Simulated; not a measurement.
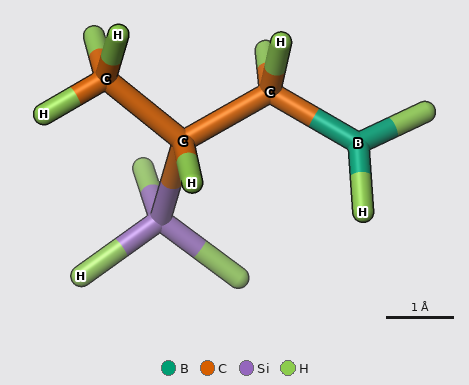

The starting structure (stick view, seen at a tilt). Bond lengths as drawn: B–C 1.55 Å, B–H 1.20 Å, C–C 1.53 Å, C–H 1.09 to 1.11 Å, C–Si 1.88 Å and H–Si 1.49 Å.

# Molecular dynamics of C3H11BSi (part 1 of 4)

C3H11BSi, SMILES BCC(C)[SiH3], computed with RKS revPBE-d3bjatm/6-31G*.

The geometry comes from this level: PBE0-D4/def2-TZVP.

**Input file**
```yaml
crystal:
  periodic: [false, false, false]
  atoms:
    - {symbol: B, position_ang: [-0.215025, 2.142339, 0.777142]}
    - {symbol: C, position_ang: [0.278063, 0.679476, 0.898921]}
    - {symbol: C, position_ang: [0.351512, -0.188743, -0.357820]}
    - {symbol: C, position_ang: [1.187203, -1.448535, -0.153573]}
    - {symbol: Si, position_ang: [-1.392405, -0.607574, -0.932853]}
    - {symbol: H, position_ang: [-0.528491, 2.756845, 1.756212]}
    - {symbol: H, position_ang: [-0.204769, 2.710390, -0.279049]}
    - {symbol: H, position_ang: [-0.193303, 0.143902, 1.732597]}
    - {symbol: H, position_ang: [1.308231, 0.868175, 1.276398]}
    - {symbol: H, position_ang: [0.799892, 0.409538, -1.161442]}
    - {symbol: H, position_ang: [2.210028, -1.195048, 0.144071]}
    - {symbol: H, position_ang: [0.765250, -2.077676, 0.636092]}
    - {symbol: H, position_ang: [1.246661, -2.054344, -1.061644]}
    - {symbol: H, position_ang: [-1.381363, -1.330138, -2.234338]}
    - {symbol: H, position_ang: [-2.194898, 0.640005, -1.078761]}
    - {symbol: H, position_ang: [-2.059387, -1.471314, 0.082249]}
basis:
  gaussian: {orbitals: "6-31G*"}
hamiltonian: {xc: {name: revPBE}, dispersion: d3bjatm}
md: {timestep: 0.5 fs, n_steps: 50, ensemble: nve, temperature: 500, initial_velocities: maxwell_boltzmann, seed: 659}
```

Hardware: 4 threads of Arm Neoverse V2, 23 GiB of memory available, shared host.

Launched with:
```bash
dft run in.yaml --threads 4 --pin off --events-out ev --progress --plain --max-ram 10444MiB
```

**What the program printed**
```
Functional definition: revPBE
  name "revPBE"
  cite "Zhang & Yang, Phys. Rev. Lett. 80, 890 (1998) doi:10.1103/PhysRevLett.80.890"
  cite "Perdew, Burke & Ernzerhof, Phys. Rev. Lett. 77, 3865 (1996) doi:10.1103/PhysRevLett.77.3865"
  parameter kappa = 1.245
  parameter beta = 0.06672455060314922
  exchange = pbe_x(kappa = kappa, mu = beta*pi^2/3)
  correlation = pbe_c(beta = beta)
1340 factors; their error is unknown
mean field evaluation 1: about -11830.9583 eV, gradient 6.0e1 eV
mean field evaluation 2: about -11816.3888 eV, gradient 9.4e1 eV
mean field evaluation 4: about -11840.0402 eV, gradient 5.2e0 eV
mean field evaluation 8: about -11840.1044 eV, gradient 3.7e-2 eV
mean field evaluation 16: about -11839.9951 eV, gradient 1.9e-4 eV
mean field -11839.99511183 eV, -435.1117949229 hartree, gradient 3.0e-5 eV, S^2 0.000000; 0 other end points of the search recorded, 0 dependent functions left out
the calculation of the forces begins
reference -11839.99515495 eV, -435.1117965076 hartree; 24, 24 occupied and 77, 77 virtual orbitals, 1340 factors
md step     0: t =     0.00 fs  T =   500.0 K  F+E_penalty+E_count = -11840.89860049 eV  E_kin = 0.904820 eV  conserved = -11839.99378049 eV  (27 SCF iters)
these checks for a lower state are left out or cut short: starts, cluster_reference, orbital_swaps, neighbouring_geometries, increment
1340 factors; their error is unknown
mean field -11839.97646675 eV, -435.1111097288 hartree, gradient 2.0e-5 eV, S^2 0.000000; 0 other end points of the search recorded, 0 dependent functions left out
the calculation of the forces begins
reference -11839.97650992 eV, -435.1111113153 hartree; 24, 24 occupied and 77, 77 virtual orbitals, 1340 factors
md step     1: t =     0.50 fs  T =   489.2 K  F+E_penalty+E_count = -11840.87869645 eV  E_kin = 0.885336 eV  conserved = -11839.99336068 eV  (29 SCF iters, 3 dispersion substeps)
[... from here on the SCF iterations and repeated set-up lines of each step are left out, up to the last step ...]
md step     2: t =     1.00 fs  T =   463.0 K  F+E_penalty+E_count = -11840.83043952 eV  E_kin = 0.837936 eV  conserved = -11839.99250357 eV  (29 SCF iters, 3 dispersion substeps)
md step     3: t =     1.50 fs  T =   428.6 K  F+E_penalty+E_count = -11840.76709454 eV  E_kin = 0.775562 eV  conserved = -11839.99153244 eV  (29 SCF iters, 3 dispersion substeps)
md step     4: t =     2.00 fs  T =   393.9 K  F+E_penalty+E_count = -11840.70368076 eV  E_kin = 0.712878 eV  conserved = -11839.99080283 eV  (29 SCF iters, 3 dispersion substeps)
md step     5: t =     2.50 fs  T =   365.3 K  F+E_penalty+E_count = -11840.65155298 eV  E_kin = 0.661020 eV  conserved = -11839.99053335 eV  (29 SCF iters, 3 dispersion substeps)
md step     6: t =     3.00 fs  T =   345.0 K  F+E_penalty+E_count = -11840.61503968 eV  E_kin = 0.624331 eV  conserved = -11839.99070907 eV  (29 SCF iters, 3 dispersion substeps)
md step     7: t =     3.50 fs  T =   331.8 K  F+E_penalty+E_count = -11840.59156856 eV  E_kin = 0.600441 eV  conserved = -11839.99112750 eV  (29 SCF iters, 3 dispersion substeps)
md step     8: t =     4.00 fs  T =   322.2 K  F+E_penalty+E_count = -11840.57464412 eV  E_kin = 0.583102 eV  conserved = -11839.99154204 eV  (29 SCF iters, 3 dispersion substeps)
md step     9: t =     4.50 fs  T =   312.7 K  F+E_penalty+E_count = -11840.55759174 eV  E_kin = 0.565800 eV  conserved = -11839.99179143 eV  (29 SCF iters, 3 dispersion substeps)
md step    10: t =     5.00 fs  T =   300.8 K  F+E_penalty+E_count = -11840.53614025 eV  E_kin = 0.544303 eV  conserved = -11839.99183730 eV  (29 SCF iters, 3 dispersion substeps)
md step    11: t =     5.50 fs  T =   285.9 K  F+E_penalty+E_count = -11840.50918544 eV  E_kin = 0.517459 eV  conserved = -11839.99172629 eV  (29 SCF iters, 3 dispersion substeps)
md step    12: t =     6.00 fs  T =   269.0 K  F+E_penalty+E_count = -11840.47823528 eV  E_kin = 0.486711 eV  conserved = -11839.99152386 eV  (29 SCF iters, 3 dispersion substeps)
md step    13: t =     6.50 fs  T =   251.5 K  F+E_penalty+E_count = -11840.44646988 eV  E_kin = 0.455198 eV  conserved = -11839.99127138 eV  (30 SCF iters, 3 dispersion substeps)
md step    14: t =     7.00 fs  T =   236.0 K  F+E_penalty+E_count = -11840.41807540 eV  E_kin = 0.427094 eV  conserved = -11839.99098120 eV  (29 SCF iters, 3 dispersion substeps)
md step    15: t =     7.50 fs  T =   225.0 K  F+E_penalty+E_count = -11840.39792946 eV  E_kin = 0.407259 eV  conserved = -11839.99067067 eV  (30 SCF iters, 3 dispersion substeps)
md step    16: t =     8.00 fs  T =   221.5 K  F+E_penalty+E_count = -11840.39115573 eV  E_kin = 0.400745 eV  conserved = -11839.99041079 eV  (29 SCF iters, 3 dispersion substeps)
md step    17: t =     8.50 fs  T =   227.4 K  F+E_penalty+E_count = -11840.40190733 eV  E_kin = 0.411572 eV  conserved = -11839.99033545 eV  (29 SCF iters, 3 dispersion substeps)
md step    18: t =     9.00 fs  T =   243.5 K  F+E_penalty+E_count = -11840.43130176 eV  E_kin = 0.440724 eV  conserved = -11839.99057795 eV  (29 SCF iters, 3 dispersion substeps)
md step    19: t =     9.50 fs  T =   267.6 K  F+E_penalty+E_count = -11840.47547405 eV  E_kin = 0.484312 eV  conserved = -11839.99116245 eV  (29 SCF iters, 3 dispersion substeps)
md step    20: t =    10.00 fs  T =   294.7 K  F+E_penalty+E_count = -11840.52532049 eV  E_kin = 0.533379 eV  conserved = -11839.99194140 eV  (29 SCF iters, 3 dispersion substeps)
md step    21: t =    10.50 fs  T =   318.4 K  F+E_penalty+E_count = -11840.56880397 eV  E_kin = 0.576158 eV  conserved = -11839.99264586 eV  (29 SCF iters, 3 dispersion substeps)
md step    22: t =    11.00 fs  T =   332.7 K  F+E_penalty+E_count = -11840.59506538 eV  E_kin = 0.602053 eV  conserved = -11839.99301233 eV  (29 SCF iters, 3 dispersion substeps)
md step    23: t =    11.50 fs  T =   334.6 K  F+E_penalty+E_count = -11840.59843702 eV  E_kin = 0.605531 eV  conserved = -11839.99290555 eV  (29 SCF iters, 3 dispersion substeps)
md step    24: t =    12.00 fs  T =   325.0 K  F+E_penalty+E_count = -11840.58051842 eV  E_kin = 0.588144 eV  conserved = -11839.99237457 eV  (30 SCF iters, 3 dispersion substeps)
md step    25: t =    12.50 fs  T =   308.2 K  F+E_penalty+E_count = -11840.54941418 eV  E_kin = 0.557776 eV  conserved = -11839.99163773 eV  (30 SCF iters, 3 dispersion substeps)
md step    26: t =    13.00 fs  T =   290.3 K  F+E_penalty+E_count = -11840.51638717 eV  E_kin = 0.525394 eV  conserved = -11839.99099345 eV  (29 SCF iters, 3 dispersion substeps)
md step    27: t =    13.50 fs  T =   276.7 K  F+E_penalty+E_count = -11840.49132124 eV  E_kin = 0.500642 eV  conserved = -11839.99067962 eV  (29 SCF iters, 3 dispersion substeps)
md step    28: t =    14.00 fs  T =   269.9 K  F+E_penalty+E_count = -11840.47909428 eV  E_kin = 0.488335 eV  conserved = -11839.99075938 eV  (29 SCF iters, 3 dispersion substeps)
md step    29: t =    14.50 fs  T =   269.4 K  F+E_penalty+E_count = -11840.47855542 eV  E_kin = 0.487443 eV  conserved = -11839.99111228 eV  (31 SCF iters, 3 dispersion substeps)
md step    30: t =    15.00 fs  T =   272.3 K  F+E_penalty+E_count = -11840.48426237 eV  E_kin = 0.492731 eV  conserved = -11839.99153181 eV  (31 SCF iters, 3 dispersion substeps)
md step    31: t =    15.50 fs  T =   275.0 K  F+E_penalty+E_count = -11840.48957081 eV  E_kin = 0.497722 eV  conserved = -11839.99184907 eV  (31 SCF iters, 3 dispersion substeps)
md step    32: t =    16.00 fs  T =   274.8 K  F+E_penalty+E_count = -11840.48926969 eV  E_kin = 0.497276 eV  conserved = -11839.99199379 eV  (30 SCF iters, 3 dispersion substeps)
md step    33: t =    16.50 fs  T =   270.1 K  F+E_penalty+E_count = -11840.48080003 eV  E_kin = 0.488821 eV  conserved = -11839.99197888 eV  (31 SCF iters, 3 dispersion substeps)
md step    34: t =    17.00 fs  T =   261.0 K  F+E_penalty+E_count = -11840.46421273 eV  E_kin = 0.472367 eV  conserved = -11839.99184606 eV  (30 SCF iters, 3 dispersion substeps)
md step    35: t =    17.50 fs  T =   248.7 K  F+E_penalty+E_count = -11840.44160833 eV  E_kin = 0.449983 eV  conserved = -11839.99162488 eV  (30 SCF iters, 3 dispersion substeps)
md step    36: t =    18.00 fs  T =   235.0 K  F+E_penalty+E_count = -11840.41666903 eV  E_kin = 0.425342 eV  conserved = -11839.99132661 eV  (30 SCF iters, 3 dispersion substeps)
md step    37: t =    18.50 fs  T =   222.9 K  F+E_penalty+E_count = -11840.39437243 eV  E_kin = 0.403396 eV  conserved = -11839.99097677 eV  (30 SCF iters, 3 dispersion substeps)
md step    38: t =    19.00 fs  T =   215.4 K  F+E_penalty+E_count = -11840.38044259 eV  E_kin = 0.389786 eV  conserved = -11839.99065681 eV  (29 SCF iters, 3 dispersion substeps)
md step    39: t =    19.50 fs  T =   215.2 K  F+E_penalty+E_count = -11840.37998253 eV  E_kin = 0.389476 eV  conserved = -11839.99050675 eV  (31 SCF iters, 3 dispersion substeps)
md step    40: t =    20.00 fs  T =   223.6 K  F+E_penalty+E_count = -11840.39530701 eV  E_kin = 0.404646 eV  conserved = -11839.99066098 eV  (31 SCF iters, 3 dispersion substeps)
md step    41: t =    20.50 fs  T =   239.2 K  F+E_penalty+E_count = -11840.42397938 eV  E_kin = 0.432837 eV  conserved = -11839.99114196 eV  (30 SCF iters, 3 dispersion substeps)
md step    42: t =    21.00 fs  T =   257.9 K  F+E_penalty+E_count = -11840.45857317 eV  E_kin = 0.466768 eV  conserved = -11839.99180509 eV  (30 SCF iters, 3 dispersion substeps)
md step    43: t =    21.50 fs  T =   274.4 K  F+E_penalty+E_count = -11840.48891810 eV  E_kin = 0.496524 eV  conserved = -11839.99239373 eV  (31 SCF iters, 3 dispersion substeps)
md step    44: t =    22.00 fs  T =   283.7 K  F+E_penalty+E_count = -11840.50601042 eV  E_kin = 0.513344 eV  conserved = -11839.99266623 eV  (30 SCF iters, 3 dispersion substeps)
md step    45: t =    22.50 fs  T =   283.6 K  F+E_penalty+E_count = -11840.50568719 eV  E_kin = 0.513174 eV  conserved = -11839.99251287 eV  (30 SCF iters, 3 dispersion substeps)
md step    46: t =    23.00 fs  T =   275.3 K  F+E_penalty+E_count = -11840.49027936 eV  E_kin = 0.498268 eV  conserved = -11839.99201162 eV  (30 SCF iters, 3 dispersion substeps)
md step    47: t =    23.50 fs  T =   263.0 K  F+E_penalty+E_count = -11840.46741023 eV  E_kin = 0.476011 eV  conserved = -11839.99139923 eV  (30 SCF iters, 3 dispersion substeps)
md step    48: t =    24.00 fs  T =   251.7 K  F+E_penalty+E_count = -11840.44638846 eV  E_kin = 0.455426 eV  conserved = -11839.99096243 eV  (31 SCF iters, 3 dispersion substeps)
md step    49: t =    24.50 fs  T =   244.8 K  F+E_penalty+E_count = -11840.43387090 eV  E_kin = 0.442983 eV  conserved = -11839.99088743 eV  (30 SCF iters, 3 dispersion substeps)
these checks for a lower state are left out or cut short: starts, cluster_reference, orbital_swaps, neighbouring_geometries, increment
1340 factors; their error is unknown
mean field -11839.57116966 eV, -435.0962153355 hartree, gradient 8.8e-6 eV, S^2 0.000000; 0 other end points of the search recorded, 0 dependent functions left out
the calculation of the forces begins
reference -11839.57121408 eV, -435.0962169679 hartree; 24, 24 occupied and 77, 77 virtual orbitals, 1340 factors
1340 factors; their error is unknown
mean field evaluation 416: about -11839.6721 eV, gradient 1.4e0 eV
mean field -11839.57116966 eV, -435.0962153355 hartree, gradient 3.1e-5 eV, S^2 0.000000; 1 other end points of the search recorded, 0 dependent functions left out
the calculation of the forces begins
reference -11839.57121408 eV, -435.0962169679 hartree; 24, 24 occupied and 77, 77 virtual orbitals, 1340 factors
md step    50: t =    25.00 fs  T =   243.1 K  F+E_penalty+E_count = -11840.43104339 eV  E_kin = 0.439884 eV  conserved = -11839.99115896 eV  (28 SCF iters, 3 dispersion substeps)
```

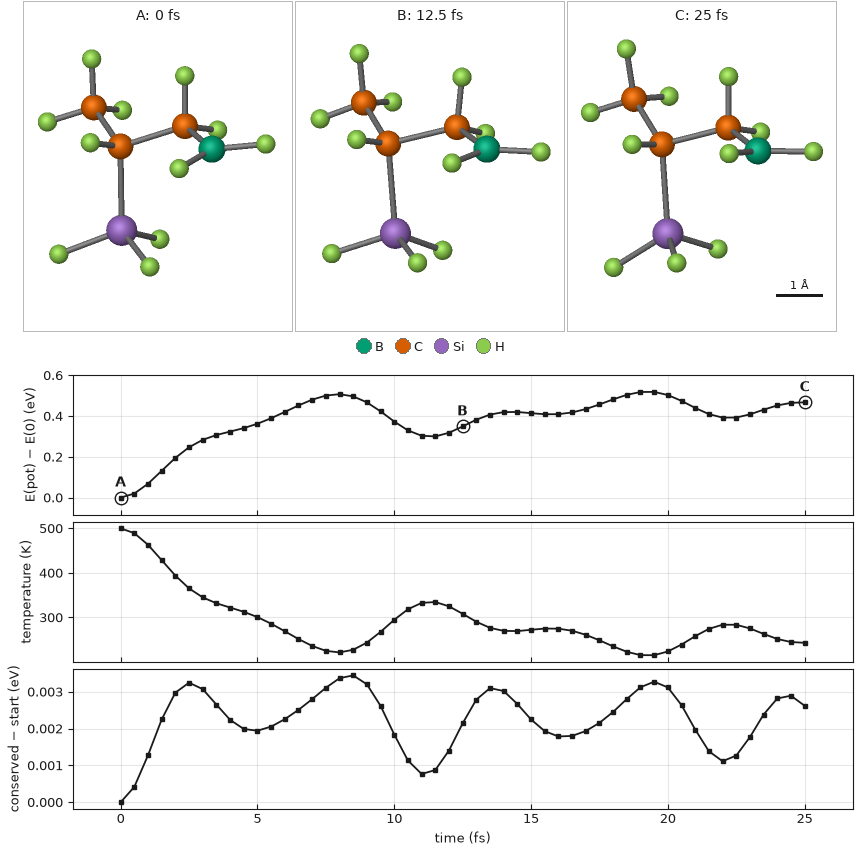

Frames of the molecular dynamics (ball-and-stick, seen at a tilt) above the curves, on which the letters mark them. The trajectory kept here has 51 frames over 25 fs. The temperature starts at 500 K, ranges from 215 to 500 K and averages 259 K over the second half. The potential energy ends 0.468 eV above its first value. The conserved quantity stays within 0.0034 eV. After an unweighted best fit of the last frame on the first, the root-mean-square displacement is 0.28 Å, and H14 has moved furthest (0.50 Å).

```
Total energy: -11840.43108781 eV, -435.1278167447 hartree
Atom 0 at    -0.280438     2.164608     0.798081 Å, force     0.987171    -0.077407     0.149258 eV/Å
Atom 1 at     0.245887     0.674550     0.869981 Å, force     0.492813     0.013531    -0.570540 eV/Å
Atom 2 at     0.403386    -0.254654    -0.371822 Å, force    -0.186607    -0.883902    -0.139831 eV/Å
Atom 3 at     1.384450    -1.518575    -0.135899 Å, force     0.583591     2.914802     0.722277 eV/Å
Atom 4 at    -1.469882    -0.562481    -0.937687 Å, force     0.625216    -0.408602    -0.335772 eV/Å
Atom 5 at    -0.756384     2.590448     1.823960 Å, force    -0.233043     0.160848    -0.159602 eV/Å
Atom 6 at     0.050692     2.936188    -0.090079 Å, force    -0.365180    -0.287664     0.053778 eV/Å
Atom 7 at    -0.226073     0.153255     1.685835 Å, force    -0.610960    -0.645068     0.637679 eV/Å
Atom 8 at     1.275405     0.815225     1.286312 Å, force     0.096178     0.413885    -0.052925 eV/Å
Atom 9 at     0.772901     0.351665    -1.200200 Å, force     0.385497     0.251525    -0.365348 eV/Å
Atom 10 at     2.494435    -1.218517     0.046033 Å, force    -1.544977     0.058463    -0.161599 eV/Å
Atom 11 at     1.041137    -1.973221     0.776540 Å, force    -0.182034    -0.855920     0.619362 eV/Å
Atom 12 at     1.428544    -2.192028    -0.955306 Å, force    -0.372853    -0.980873    -1.050727 eV/Å
Atom 13 at    -1.772546    -1.556212    -2.054283 Å, force     0.377795     0.217035     0.089991 eV/Å
Atom 14 at    -1.938344     0.785118    -1.458468 Å, force    -0.033692    -0.158897     0.308119 eV/Å
Atom 15 at    -2.326793    -1.108150     0.163246 Å, force    -0.018915     0.268243     0.255878 eV/Å
Dipole moment:     0.233654    -0.110202     0.073360 e Å
```

**Trajectory as extended XYZ (Å, eV, eV/Å), 49 of the 51 frames kept, from step=0 to step=50**
```
16
Properties=species:S:1:pos:R:3:forces:R:3 step=0 time_fs=0.0 energy=-11840.89860 temperature=500.0
B    -0.2150    2.1423    0.7771   -0.0998   0.1684  -0.0194
C     0.2781    0.6795    0.8989   -0.0562   0.0559   0.0761
C     0.3515   -0.1887   -0.3578    0.0327   0.0286  -0.1016
C     1.1872   -1.4485   -0.1536    0.0534  -0.1193  -0.0049
Si   -1.3924   -0.6076   -0.9329   -0.1726  -0.0223  -0.0513
H    -0.5285    2.7568    1.7562   -0.0664   0.1434   0.2130
H    -0.2048    2.7104   -0.2790    0.0117   0.1253  -0.2144
H    -0.1933    0.1439    1.7326   -0.1444  -0.1844   0.2739
H     1.3082    0.8682    1.2764    0.3167   0.0430   0.1148
H     0.7999    0.4095   -1.1614    0.1533   0.1909  -0.2498
H     2.2100   -1.1950    0.1441    0.3636   0.0814   0.1060
H     0.7652   -2.0777    0.6361   -0.1335  -0.2137   0.2658
H     1.2467   -2.0543   -1.0616    0.0303  -0.2148  -0.3097
H    -1.3814   -1.3301   -2.2343   -0.0144  -0.1317  -0.2292
H    -2.1949    0.6400   -1.0788   -0.1490   0.1960  -0.0309
H    -2.0594   -1.4713    0.0822   -0.1254  -0.1466   0.1617
16
Properties=species:S:1:pos:R:3:forces:R:3 step=1 time_fs=0.5 energy=-11840.87870 temperature=489.2
B    -0.2150    2.1442    0.7800   -0.1212  -0.0021  -0.0211
C     0.2757    0.6794    0.8967    0.2477   0.2193  -0.0197
C     0.3563   -0.1921   -0.3615   -0.0896   0.0683   0.1494
C     1.1890   -1.4516   -0.1526    0.6550   0.4762   0.2585
Si   -1.3954   -0.6073   -0.9330   -0.1510  -0.0663   0.0622
H    -0.5408    2.7619    1.7471   -0.0692   0.1679   0.3382
H    -0.2050    2.7089   -0.2699    0.0362   0.2052  -0.3789
H    -0.1786    0.1454    1.7281   -0.3771  -0.3567   0.4869
H     1.3031    0.8719    1.2981    0.2237   0.0322  -0.0527
H     0.8067    0.4052   -1.1583    0.1882   0.2580  -0.3751
H     2.2306   -1.1924    0.1360   -0.1258  -0.0193   0.0384
H     0.7732   -2.0683    0.6388   -0.2086  -0.4067   0.4228
H     1.2550   -2.0378   -1.0559    0.0057  -0.5659  -0.6831
H    -1.3739   -1.3315   -2.2349   -0.0494  -0.1330  -0.2009
H    -2.1894    0.6458   -1.0784   -0.1437   0.1936  -0.0544
H    -2.0813   -1.4593    0.0940   -0.0208  -0.0706   0.0296
```

Cost: the run behind this (16 atoms in its input) needed 60 s on 4 threads of Arm Neoverse V2. The machine was shared with other jobs. The program was a development build.
